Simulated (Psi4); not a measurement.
**CH2S (methanethial) at M06-L/def2-TZVPP**

What is the vertical singlet–triplet gap of CH2S (methanethial) at M06-L/def2-TZVPP? The job is set up through a Python script.

The results are computed with Psi4 1.11.

2 further runs of the same task are left out: 2 set aside as unsound or not needed.

**The experiment to reproduce.**

NIST CCCBDB quotes, for the gas: dipole moment 1.65 D.

The runs below are set against these values where they give the same quantity.

## Step 1: Starting point

The species is CH2S (4 atoms), meant as a singlet with charge 0. As SMILES, `C=S`. The coordinates come from a PBE0-D4/def2-TZVP relaxation.

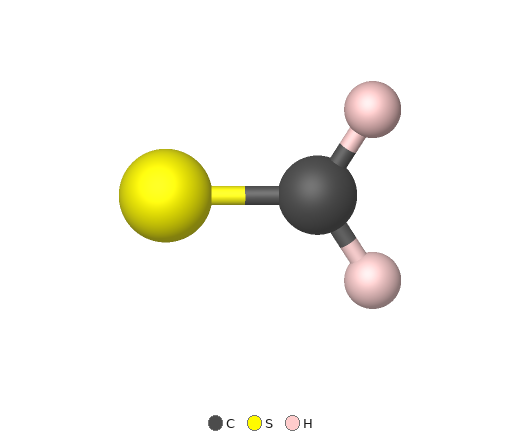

Viewed from a chosen angle; carbon dark grey, sulfur yellow, hydrogen pink.

## Step 2: The energy at M06-L/def2-TZVPP

Input file ch2s.py:

```python
import psi4

psi4.set_memory(2200000000)
psi4.set_num_threads(1)
psi4.core.set_output_file('ch2s.out', False)

molecule = psi4.geometry("""
C     -0.096100    -0.033540    -0.040190
S      1.308390     0.456540     0.547110
H     -0.972060    -0.177290     0.593080
H     -0.240220    -0.245710    -1.100000
units angstrom
symmetry c1
""")

psi4.set_options({
    'puream': True,
    'e_convergence': 1e-09,
    'd_convergence': 1e-08,
    'scf_type': 'pk',
    'dft_radial_points': 99,
    'dft_spherical_points': 590,
})

e_tot = psi4.energy('m06-l/def2-TZVPP')
print('E =', round(e_tot, 9))
```

On the command line:

```
$ python ch2s.py
```

ch2s.out:

```text
[...]
  Running in c1 symmetry.
[...]
  Nuclear repulsion =   45.028301881015267
[...]
  Multiplicity = 1
[...]
  Nalpha       = 12
  Nbeta        = 12
[...]
    Number of basis functions: 101
[...]
   @RKS iter   1:  -437.22975309602043   -1.01445e-01   7.12840e-03 DIIS/ADIIS
[...]
   @RKS iter  11:  -437.47680988884224   -1.36424e-12   3.16875e-09 DIIS
[...]
    Orbital Energies [Eh]
    ---------------------
    Doubly Occupied:
       1A    -88.524688     2A    -10.120249     3A     -7.887503
       4A     -5.798761     5A     -5.796226     6A     -5.787399
       7A     -0.763297     8A     -0.568350     9A     -0.430628
      10A     -0.367105    11A     -0.304740    12A     -0.206263
[...]
  @RKS Final Energy:  -437.47680988884224
   => Energetics <=
    Nuclear Repulsion Energy =             45.0283018810152669
    One-Electron Energy =                -691.7116343805596443
    Two-Electron Energy =                 241.0383780035168684
    DFT Exchange-Correlation Energy =     -31.8318553928147701
    Empirical Dispersion Energy =           0.0000000000000000
    VV10 Nonlocal Energy =                  0.0000000000000000
    Total Energy =                       -437.4768098888422401
[...]
 Multipole Moments:
 ------------------------------------------------------------------------------------
     Multipole            Electronic (a.u.)      Nuclear  (a.u.)        Total (a.u.)
 ------------------------------------------------------------------------------------
 L = 1.  Multiply by 2.5417464519 to convert [e a0] to [Debye]
 Dipole X            :          2.1513273           -2.7332674           -0.5819401
 Dipole Y            :          0.7506635           -0.9537189           -0.2030553
 Dipole Z            :          0.8995834           -1.1429262           -0.2433428
 Magnitude           :                                                    0.6626473
[...]
```

Standard output:

```text
E = -437.476809889
```

It took 48 s on 1 thread of Intel Xeon at 2.50GHz (Skylake/Cascade Lake), shared host; peak memory 1.1 GiB.

## Step 3: The triplet

Input file run.py:

```python
import psi4

psi4.set_memory(2200000000)
psi4.set_num_threads(1)
psi4.core.set_output_file('psi4.out', False)

m = psi4.geometry("""
0 3
C     -0.096100    -0.033540    -0.040190
S      1.308390     0.456540     0.547110
H     -0.972060    -0.177290     0.593080
H     -0.240220    -0.245710    -1.100000
symmetry c1
""")

options = {'basis': 'def2-TZVPP', 'reference': 'uks', 'puream': True, 'e_convergence': 1e-09, 'd_convergence': 1e-08, 'scf_type': 'pk', 'dft_radial_points': 99, 'dft_spherical_points': 590, 'maxiter': 100}
psi4.set_options(options)

energy_value, wavefunction = psi4.energy("M06-L", return_wfn=True)
psi4.oeprop(wavefunction, "MAYER_INDICES", "MULLIKEN_CHARGES", "QUADRUPOLE", title="M06-L")
print(f'M06-L energy: {energy_value:.10f} Eh')
```

On the command line:

```
$ python run.py
```

psi4.out, cut to the lines that bear on the results:

```text
[...]
  Running in c1 symmetry.
[...]
  Nuclear repulsion =   45.028301881015267
[...]
  Multiplicity = 3
[...]
  Nalpha       = 13
  Nbeta        = 11
[...]
    Number of basis functions: 101
[...]
   @UKS iter   1:  -437.09494486089415    3.33632e-02   8.04310e-03 ADIIS/DIIS
[...]
   @UKS iter  12:  -437.41197626769343   -2.21689e-12   5.83141e-09 DIIS
[...]
   @S^2 Observed:                2.008625461E+00
[...]
  @UKS Final Energy:  -437.41197626769343
   => Energetics <=
    Nuclear Repulsion Energy =             45.0283018810152669
    One-Electron Energy =                -691.4204677080332431
    Two-Electron Energy =                 240.8348011410990637
    DFT Exchange-Correlation Energy =     -31.8546115817745985
    Empirical Dispersion Energy =           0.0000000000000000
    VV10 Nonlocal Energy =                  0.0000000000000000
    Total Energy =                       -437.4119762676934329
[...]
 Multipole Moments:
 ------------------------------------------------------------------------------------
     Multipole            Electronic (a.u.)      Nuclear  (a.u.)        Total (a.u.)
 ------------------------------------------------------------------------------------
 L = 1.  Multiply by 2.5417464519 to convert [e a0] to [Debye]
 Dipole X            :          2.5147090           -2.7332674           -0.2185585
 Dipole Y            :          0.8774641           -0.9537189           -0.0762548
 Dipole Z            :          1.0515345           -1.1429262           -0.0913917
 Magnitude           :                                                    0.2488675
 L = 2.  Multiply by 1.3450342976 to convert [e a0^2] to [Debye ang]
 Quadrupole XX       :        -61.0129823           47.3617296          -13.6512527
 Quadrupole XY       :        -15.4933039           16.1030830            0.6097791
[...]
  Mulliken Charges: (a.u.)
   Center  Symbol    Alpha    Beta     Spin     Total
       1     C     3.53623  2.86403  0.67220 -0.40026
       2     S     8.60072  7.36915  1.23157  0.03013
       3     H     0.43153  0.38341  0.04811  0.18506
       4     H     0.43152  0.38341  0.04811  0.18507
   Total alpha = 13.00000, Total beta = 11.00000, Total charge = -0.00000
  Mayer Bond Indices:
  Total Bond Index:
  Irrep: 1 Size: 4 x 4
[...]
```

The script printed:

```text
M06-L energy: -437.4119762677 Eh
```

It took 82 s on 1 thread of Intel Xeon at 2.50GHz (Skylake/Cascade Lake), shared host; peak memory 1.1 GiB.

## Step 4: What came out

At M06-L/def2-TZVPP:

| quantity | value |
| --- | --- |
| singlet: total energy | -437.47681 Eh |
| singlet: dipole moment | 1.68 D |
| singlet: HOMO energy | -5.61 eV |
| singlet: LUMO energy | -3.33 eV |
| singlet: HOMO–LUMO gap | 2.28 eV |
| triplet: total energy | -437.41198 Eh |
| triplet: dipole moment | 0.63 D |
| triplet: HOMO energy (highest over α and β) | -3.85 eV |
| triplet: ⟨S²⟩ | 2.009 |
| vertical energy of the triplet above the singlet | 1.764 eV |

In words: At this shape the triplet lies 1.76 eV (170 kJ/mol) above the singlet. At M06-L/def2-TZVPP: Experiment gives 1.65 D for the dipole moment (NIST CCCBDB), so the computed value is 0.03 D (2.1 %) too high.
